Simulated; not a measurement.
# CdBrF: single points with varied inputs

Aim: run CdBrF under a spread of inputs, and see what each costs and gives.

The runs use an electronic-structure code, Gaussian basis; the settings change from run to run.

### 1 The molecule

The geometry comes from an earlier relaxation with PBE0-D4 in a triple-zeta def2 set; it is a stationary point. Cd takes a core potential in def2 sets; no spin-orbit term is included.

SMILES `[F][Cd][Br]`, 3 atoms, charge 0, spin multiplicity 1.

Atoms are counted from 1 here; the program's logs count them from 0.

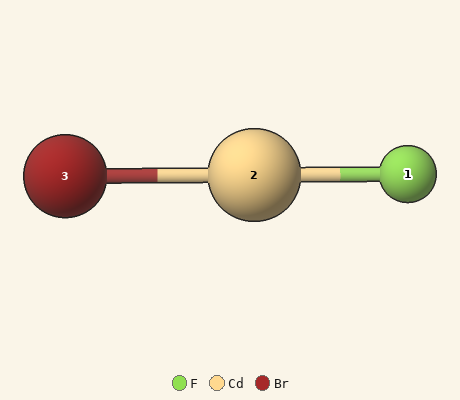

The structure; fluorine green, cadmium orange, bromine red; atoms are numbered from 1 in the order of the file.

### 2 r2SCANh/ANO-RCC-VTZP

This run has atoms shaken by 0.15 Å, a grid of angular degree 23.

Contents of in.yaml:

```yaml
crystal:
  periodic: [false, false, false]
  atoms:
    - {symbol: F, position_ang: [-0.709378, 1.915644, -0.180643]}
    - {symbol: Cd, position_ang: [-0.314162, 0.221562, -0.039778]}
    - {symbol: Br, position_ang: [0.211659, -2.045509, -0.022735]}
basis:
  gaussian: {orbitals: ANO-RCC-VTZP, final_grid: {core_spheres: 8, valence_spheres: 7, degree: 23}}
hamiltonian: {xc: {name: r2SCANh}}
```

Command:

```sh
$ dft run in.yaml --threads 4 --pin off --events-out ev --progress --plain --max-ram 10444MiB
```

The log of the run:

```text
Functional definition: r2SCANh
  name "r2SCANh"
  cite "Bursch, Neugebauer, Ehlert & Grimme, J. Chem. Phys. 156, 134105 (2022) doi:10.1063/5.0086040"
  cite "Furness, Kaplan, Ning, Perdew & Sun, J. Phys. Chem. Lett. 11, 8208 (2020) doi:10.1021/acs.jpclett.0c02405"
  cite "Furness, Kaplan, Ning, Perdew & Sun, J. Phys. Chem. Lett. 11, 9248 (2020) doi:10.1021/acs.jpclett.0c03077"
  parent r2scan
  parameter a = 0.1
  parameter k0 = 0.174
  parameter k1 = 0.065
  parameter a1 = 4.9479
  exchange = (1 - a)*r2scan_x(k0 = k0, k1 = k1, a1 = a1) + a*exact_x
  correlation = r2scan_c
1091 factors; integrals over basis functions are off by at most 8.4e-4 eV
mean field evaluation 1: about -225855.2545 eV, gradient 4.7e1 eV
mean field evaluation 2: about -225835.6367 eV, gradient 1.2e2 eV
mean field evaluation 4: about -225858.6414 eV, gradient 8.5e0 eV
mean field evaluation 8: about -225858.7837 eV, gradient 8.4e-2 eV
mean field evaluation 16: about -225858.7837 eV, gradient 2.7e-5 eV
mean field -225858.78374801 eV, -8300.1572101572 hartree, gradient 2.7e-5 eV, S^2 0.000000; 0 other end points of the search recorded, 0 dependent functions left out
reference -225858.78376487 eV, -8300.1572107767 hartree; 46, 46 occupied and 95, 95 virtual orbitals, 1091 factors
Total energy: -225858.78376487 eV, -8300.1572107767 hartree
Relativity: scalar
```

Run time: 4.6 s. Hardware: 4 threads of Arm Neoverse V2, shared host; peak memory 0.37 GiB.

### 3 B2GP-PLYP/def2-TZVPD

Options: unrestricted orbitals.

Contents of in.yaml:

```yaml
crystal:
  periodic: [false, false, false]
  atoms:
    - {symbol: F, position_ang: [-0.479658, 2.006531, -0.051751]}
    - {symbol: Cd, position_ang: [-0.037927, 0.124579, -0.007838]}
    - {symbol: Br, position_ang: [0.506685, -2.195810, 0.046289]}
basis:
  gaussian: {orbitals: def2-TZVPD}
magnetization: {spin_polarized: true, initial_magnetization: 0}
hamiltonian: {xc: {name: B2GP-PLYP}}
```

The command is unchanged.

The log of the run, cut to the lines that bear on the results:

```text
Functional definition: B2GP-PLYP
  name "B2GP-PLYP"
  cite "Karton, Tarnopolsky, Lamère, Schatz & Martin, J. Phys. Chem. A 112, 12868 (2008) doi:10.1021/jp801805p"
  cite "Becke, Phys. Rev. A 38, 3098 (1988) doi:10.1103/PhysRevA.38.3098"
  cite "Lee, Yang & Parr, Phys. Rev. B 37, 785 (1988) doi:10.1103/PhysRevB.37.785"
[...]
995 factors; integrals over basis functions are off by at most 7.0e-4 eV
[...]
mean field -77299.49364957 eV, -2840.7039961429 hartree, gradient 7.9e-6 eV, S^2 0.000000; 0 other end points of the search recorded, 0 dependent functions left out
10 core orbitals not correlated: weight in the atoms' cores, before any rotation towards them, 1.000 or more for the frozen orbitals, at most 0.000 for the correlated occupied ones
reference -77299.49376743 eV, -2840.7040004745 hartree; 22, 22 occupied and 105, 105 virtual orbitals, 995 factors
second order -31.53837746 eV of doubles, -0.00000000 eV of singles
Total energy: -77310.84758332 eV, -2841.1212455124 hartree
```

Wall time 2.9 s (4 threads of Arm Neoverse V2, shared host); peak memory 0.39 GiB.

⟨S²⟩ 0.000.

### 4 SVWN5/x2c-TZVPPall

This run has coordinates scaled by 1.05, a point charge of -1.00 e beside it, relativity set to scalar, high accuracy, the search for lower states set to light.

Contents of in.yaml:

```yaml
crystal:
  periodic: [false, false, false]
  atoms:
    - {symbol: F, position_ang: [-0.503640, 2.106858, -0.054338]}
    - {symbol: Cd, position_ang: [-0.039824, 0.130808, -0.008230]}
    - {symbol: Br, position_ang: [0.532019, -2.305601, 0.048604]}
basis:
  gaussian: {orbitals: x2c-TZVPPall, point_charges: [{charge: -1.00, position_ang: [4.134, 0.507, 0.110]}]}
hamiltonian: {xc: {name: SVWN5}, pseudopotentials: {relativity: scalar}}
accuracy: high
scf: {lower_state_search: light}
output: {forces: true}
```

Launched as before.

The log of the run, cut to the lines that bear on the results:

```text
Functional definition: SVWN5
  name "SVWN5"
  cite "Dirac, Proc. Camb. Phil. Soc. 26, 376 (1930) doi:10.1017/S0305004100016108"
  cite "Slater, Phys. Rev. 81, 385 (1951) doi:10.1103/PhysRev.81.385"
  cite "Vosko, Wilk & Nusair, Can. J. Phys. 58, 1200 (1980) doi:10.1139/p80-159"
[...]
2178 factors; integrals over basis functions are off by at most 4.8e-9 eV
[...]
mean field -225592.73507049 eV, -8290.3801015925 hartree, gradient 2.2e-8 eV, S^2 0.000000; 0 other end points of the search recorded, 0 dependent functions left out
[...]
reference -225592.73507362 eV, -8290.3801017078 hartree; 46, 46 occupied and 112, 112 virtual orbitals, 2178 factors
Total energy: -225592.73507362 eV, -8290.3801017078 hartree
Relativity: scalar
Atom 0 at    -0.503640     2.106858    -0.054338 Å, force     0.165438    -1.715610     0.032965 eV/Å
Atom 1 at    -0.039824     0.130808    -0.008230 Å, force     0.644075     0.326415     0.013843 eV/Å
Atom 2 at     0.532019    -2.305601     0.048604 Å, force    -0.538826     1.403699    -0.038980 eV/Å
Dipole moment:     0.301306    -0.155688     0.011527 e Å
```

Wall time 3.7 s (4 threads of Arm Neoverse V2, shared host); peak memory 0.43 GiB.

Largest force 1.724 eV/Å, dipole 1.63 D.

### 5 wB97M-V/def2-mTZVP

Options: charge +1, multiplicity 2, atoms shaken by 0.15 Å.

Contents of in.yaml:

```yaml
crystal:
  periodic: [false, false, false]
  atoms:
    - {symbol: F, position_ang: [-0.468083, 2.145999, -0.184256]}
    - {symbol: Cd, position_ang: [0.059307, 0.121040, -0.151813]}
    - {symbol: Br, position_ang: [0.580290, -2.125941, 0.044827]}
basis:
  gaussian: {orbitals: def2-mTZVP}
total_charge: 1
magnetization: {spin_polarized: true, initial_magnetization: 1}
hamiltonian: {xc: {name: wB97M-V}}
output: {forces: true}
```

Same command.

The log of the run, cut to the lines that bear on the results:

```text
Functional definition: wB97M-V
  name "wB97M-V"
  cite "Mardirossian & Head-Gordon, J. Chem. Phys. 144, 214110 (2016) doi:10.1063/1.4952647"
  cite "Becke, J. Chem. Phys. 107, 8554 (1997) doi:10.1063/1.475007"
  cite "Vydrov & Van Voorhis, J. Chem. Phys. 133, 244103 (2010) doi:10.1063/1.3521275"
  # Of w^i u^j: cxij and so on, Table III.
[...]
  gx(w, u) = 1 - cx + cx01*u + cx10*w
  gss(w, u) = css00 + css04*u^4 + css10*w + css20*w^2 + css43*w^4*u^3
  gos(w, u) = cos00 + cos10*w + (cos20 + cos21*u)*w^2 + (cos60 + cos61*u)*w^6
[...]
      + integral(e_c_pw_mod_opposite_spin*gos(b97_w_opposite, b97_u_opposite)) + vv10(b, c)
844 factors; integrals over basis functions are off by at most 2.9e-4 eV
183 factors; integrals over basis functions are off by at most 1.3e-5 eV
[...]
mean field -77313.53058743 eV, -2841.2198440949 hartree, gradient 2.3e-10 eV, S^2 0.752345; 5 other end points of the search recorded, 0 dependent functions left out
[...]
reference -77313.53063176 eV, -2841.2198457239 hartree; 32, 31 occupied and 56, 57 virtual orbitals, 844 factors
Total energy: -77313.53063176 eV, -2841.2198457239 hartree
Atom 0 at    -0.468083     2.145999    -0.184256 Å, force     0.750962    -2.848881     0.023169 eV/Å
Atom 1 at     0.059307     0.121040    -0.151813 Å, force    -1.429405     5.740050    -0.255931 eV/Å
Atom 2 at     0.580290    -2.125941     0.044827 Å, force     0.678442    -2.891169     0.232761 eV/Å
Dipole moment:     0.331766    -1.276321     0.022062 e Å
```

It took 36 s on 4 threads of Arm Neoverse V2, shared host; peak memory 0.55 GiB.

Largest force 5.921 eV/Å, ⟨S²⟩ 0.752.

### 6 wB97M-V/def2-SVPD

Set apart from the defaults: multiplicity 3, a point charge of 1.00 e beside it.

Contents of in.yaml:

```yaml
crystal:
  periodic: [false, false, false]
  atoms:
    - {symbol: F, position_ang: [-0.479658, 2.006531, -0.051751]}
    - {symbol: Cd, position_ang: [-0.037927, 0.124579, -0.007838]}
    - {symbol: Br, position_ang: [0.506685, -2.195810, 0.046289]}
basis:
  gaussian: {orbitals: def2-SVPD, point_charges: [{charge: 1.00, position_ang: [4.074, 0.702, 0.278]}]}
magnetization: {spin_polarized: true, initial_magnetization: 2}
hamiltonian: {xc: {name: wB97M-V}}
```

The command is unchanged.

The log of the run, cut to the lines that bear on the results:

```text
Functional definition: wB97M-V
  name "wB97M-V"
  cite "Mardirossian & Head-Gordon, J. Chem. Phys. 144, 214110 (2016) doi:10.1063/1.4952647"
  cite "Becke, J. Chem. Phys. 107, 8554 (1997) doi:10.1063/1.475007"
  cite "Vydrov & Van Voorhis, J. Chem. Phys. 133, 244103 (2010) doi:10.1063/1.3521275"
  # Of w^i u^j: cxij and so on, Table III.
[...]
  gx(w, u) = 1 - cx + cx01*u + cx10*w
  gss(w, u) = css00 + css04*u^4 + css10*w + css20*w^2 + css43*w^4*u^3
  gos(w, u) = cos00 + cos10*w + (cos20 + cos21*u)*w^2 + (cos60 + cos61*u)*w^6
[...]
      + integral(e_c_pw_mod_opposite_spin*gos(b97_w_opposite, b97_u_opposite)) + vv10(b, c)
948 factors; integrals over basis functions are off by at most 7.6e-4 eV
233 factors; integrals over basis functions are off by at most 6.2e-5 eV
[...]
mean field -77307.84437635 eV, -2841.0108796920 hartree, gradient 2.8e-6 eV, S^2 2.004604; 4 other end points of the search recorded, 0 dependent functions left out
reference -77307.84442373 eV, -2841.0108814330 hartree; 33, 31 occupied and 65, 67 virtual orbitals, 948 factors
Total energy: -77307.84442373 eV, -2841.0108814330 hartree
```

Wall time 18 s (4 threads of Arm Neoverse V2, shared host); peak memory 0.52 GiB.

⟨S²⟩ 2.005.

### 7 RPBE/ANO-RCC-VTZP

Set apart from the defaults: relativity set to scalar, the search for lower states set to full.

Contents of in.yaml:

```yaml
crystal:
  periodic: [false, false, false]
  atoms:
    - {symbol: F, position_ang: [-0.479658, 2.006531, -0.051751]}
    - {symbol: Cd, position_ang: [-0.037927, 0.124579, -0.007838]}
    - {symbol: Br, position_ang: [0.506685, -2.195810, 0.046289]}
basis:
  gaussian: {orbitals: ANO-RCC-VTZP}
hamiltonian: {xc: {name: RPBE}, pseudopotentials: {relativity: scalar}}
scf: {lower_state_search: full}
output: {forces: true}
```

Launched as before.

The log of the run, cut to the lines that bear on the results:

```text
Functional definition: RPBE
  name "RPBE"
  cite "Hammer, Hansen & Nørskov, Phys. Rev. B 59, 7413 (1999) doi:10.1103/PhysRevB.59.7413"
  cite "Perdew, Burke & Ernzerhof, Phys. Rev. Lett. 77, 3865 (1996) doi:10.1103/PhysRevLett.77.3865"
[...]
1226 factors; their error is unknown
[...]
mean field -225856.75431785 eV, -8300.0826299745 hartree, gradient 3.3e-5 eV, S^2 0.000000; 2 other end points of the search recorded, 0 dependent functions left out
[...]
reference -225856.75436804 eV, -8300.0826318187 hartree; 46, 46 occupied and 95, 95 virtual orbitals, 1226 factors
Total energy: -225856.75436804 eV, -8300.0826318187 hartree
Relativity: scalar
Atom 0 at    -0.479658     2.006531    -0.051751 Å, force    -0.142866     0.608708    -0.014198 eV/Å
Atom 1 at    -0.037927     0.124579    -0.007838 Å, force     0.062332    -0.265616     0.006190 eV/Å
Atom 2 at     0.506685    -2.195810     0.046289 Å, force     0.080534    -0.343092     0.008008 eV/Å
Dipole moment:     0.044827    -0.190947     0.004460 e Å
```

Wall time 3.5 s (4 threads of Arm Neoverse V2, shared host); peak memory 0.3 GiB.

Largest force 0.625 eV/Å, dipole 0.94 D.

### 8 HSE06/def2-TZVP

This run has charge +1, multiplicity 2, relativity set to none.

Contents of in.yaml:

```yaml
crystal:
  periodic: [false, false, false]
  atoms:
    - {symbol: F, position_ang: [-0.479658, 2.006531, -0.051751]}
    - {symbol: Cd, position_ang: [-0.037927, 0.124579, -0.007838]}
    - {symbol: Br, position_ang: [0.506685, -2.195810, 0.046289]}
basis:
  gaussian: {orbitals: def2-TZVP}
total_charge: 1
magnetization: {spin_polarized: true, initial_magnetization: 1}
hamiltonian: {xc: {name: HSE06}, pseudopotentials: {relativity: none}}
output: {forces: true}
```

Same command.

The log of the run, cut to the lines that bear on the results:

```text
Functional definition: HSE06
  name "HSE06"
  cite "Heyd, Scuseria & Ernzerhof, J. Chem. Phys. 118, 8207 (2003) doi:10.1063/1.1564060"
  cite "Krukau, Vydrov, Izmaylov & Scuseria, J. Chem. Phys. 125, 224106 (2006) doi:10.1063/1.2404663"
  cite "Heyd & Scuseria, J. Chem. Phys. 120, 7274 (2004) doi:10.1063/1.1668634"
  cite "Ernzerhof & Perdew, J. Chem. Phys. 109, 3313 (1998) doi:10.1063/1.476928"
  cite "Perdew, Burke & Ernzerhof, Phys. Rev. Lett. 77, 3865 (1996) doi:10.1103/PhysRevLett.77.3865"
  parent pbe
[...]
  # The whole range is PBE's own exchange, as in plane waves. The composition of these papers is wPBEh.
[...]
905 factors; integrals over basis functions are off by at most 1.1e-3 eV
53 factors; integrals over basis functions are off by at most 9.8e-6 eV
[...]
mean field -77309.51461693 eV, -2841.0722599012 hartree, gradient 2.1e-10 eV, S^2 0.754997; 14 other end points of the search recorded, 0 dependent functions left out
[...]
reference -77309.51465309 eV, -2841.0722612299 hartree; 32, 31 occupied and 87, 88 virtual orbitals, 905 factors
Total energy: -77309.51465309 eV, -2841.0722612299 hartree
Atom 0 at    -0.479658     2.006531    -0.051751 Å, force     0.126047    -0.536986     0.012534 eV/Å
Atom 1 at    -0.037927     0.124579    -0.007838 Å, force    -0.389205     1.658182    -0.038692 eV/Å
Atom 2 at     0.506685    -2.195810     0.046289 Å, force     0.263158    -1.121196     0.026158 eV/Å
Dipole moment:     0.193834    -0.825805     0.019270 e Å
```

Wall time 29 s (4 threads of Arm Neoverse V2, shared host); peak memory 0.49 GiB.

Largest force 1.704 eV/Å, ⟨S²⟩ 0.755.

### 9 SVWN5/x2c-TZVPPall

This run has unrestricted orbitals.

Contents of in.yaml:

```yaml
crystal:
  periodic: [false, false, false]
  atoms:
    - {symbol: F, position_ang: [-0.479658, 2.006531, -0.051751]}
    - {symbol: Cd, position_ang: [-0.037927, 0.124579, -0.007838]}
    - {symbol: Br, position_ang: [0.506685, -2.195810, 0.046289]}
basis:
  gaussian: {orbitals: x2c-TZVPPall}
magnetization: {spin_polarized: true, initial_magnetization: 0}
hamiltonian: {xc: {name: SVWN5}}
```

Same command.

The log of the run:

```text
Functional definition: SVWN5
  name "SVWN5"
  cite "Dirac, Proc. Camb. Phil. Soc. 26, 376 (1930) doi:10.1017/S0305004100016108"
  cite "Slater, Phys. Rev. 81, 385 (1951) doi:10.1103/PhysRev.81.385"
  cite "Vosko, Wilk & Nusair, Can. J. Phys. 58, 1200 (1980) doi:10.1139/p80-159"
  exchange = slater_x
  correlation = vwn5_c
1137 factors; their error is unknown
mean field evaluation 1: about -225588.2535 eV, gradient 3.7e1 eV
mean field evaluation 2: about -225474.2539 eV, gradient 1.7e2 eV
mean field evaluation 4: about -225591.3228 eV, gradient 1.9e1 eV
mean field evaluation 8: about -225592.6346 eV, gradient 9.1e-2 eV
mean field evaluation 16: about -225592.6255 eV, gradient 5.6e-5 eV
mean field -225592.62545351 eV, -8290.3760732428 hartree, gradient 5.6e-5 eV, S^2 0.000000; 0 other end points of the search recorded, 0 dependent functions left out
reference -225592.62548639 eV, -8290.3760744513 hartree; 46, 46 occupied and 112, 112 virtual orbitals, 1137 factors
Total energy: -225592.62548639 eV, -8290.3760744513 hartree
Relativity: scalar
```

Run time: 1.1 s. Hardware: 4 threads of Arm Neoverse V2, shared host.

⟨S²⟩ 0.000.

### 10 The runs in one table

| level | charge | multiplicity | geometry | functions | energy (eV) | time |
| --- | --- | --- | --- | --- | --- | --- |
| r2SCANh/ANO-RCC-VTZP | 0 | 1 | shaken | 141 | -225858.784 | 4.6 s |
| B2GP-PLYP/def2-TZVPD | 0 | 1 | relaxed | 137 | -77310.848 | 2.9 s |
| SVWN5/x2c-TZVPPall | 0 | 1 | scaled, point charge | 158 | -225592.735 | 3.7 s |
| wB97M-V/def2-mTZVP | 1 | 2 | shaken | 88 | -77313.531 | 36 s |
| wB97M-V/def2-SVPD | 0 | 3 | relaxed, point charge | 98 | -77307.844 | 18 s |
| RPBE/ANO-RCC-VTZP | 0 | 1 | relaxed | 141 | -225856.754 | 3.5 s |
| HSE06/def2-TZVP | 1 | 2 | relaxed | 119 | -77309.515 | 29 s |
| SVWN5/x2c-TZVPPall | 0 | 1 | relaxed | 158 | -225592.625 | 1.1 s |

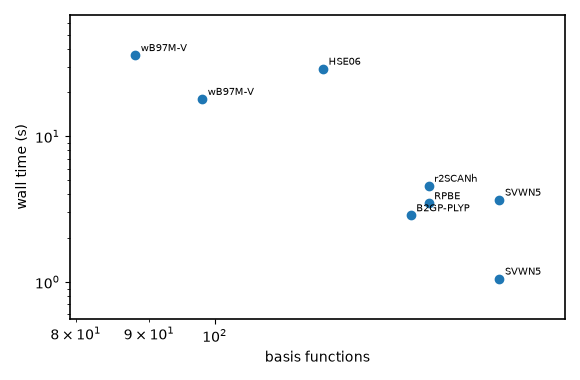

Wall time against the number of basis functions (shared host).

### 11 Results

```
                                         quantity                      value
                                             runs                          8
                                         quickest  SVWN5/x2c-TZVPPall, 1.1 s
                                          slowest   wB97M-V/def2-mTZVP, 36 s
spread of total energies, same state and geometry                148545.9 eV
```

In words: wB97M-V/def2-mTZVP took 34 times as long as SVWN5/x2c-TZVPPall. The jobs differ in tasks and options as well as level. The totals spread over 148546 eV; they can't be compared across methods or bases. Some of these runs are scalar-relativistic and others not, which shifts the totals of all-electron atoms past neon by eV; core potentials, where a basis has them, take the core out of the total altogether. At the PBE0-D4/def2-TZVP geometry and in the same state, runs without warnings or point charges leave forces up to 0.63 eV/Å (RPBE/ANO-RCC-VTZP).
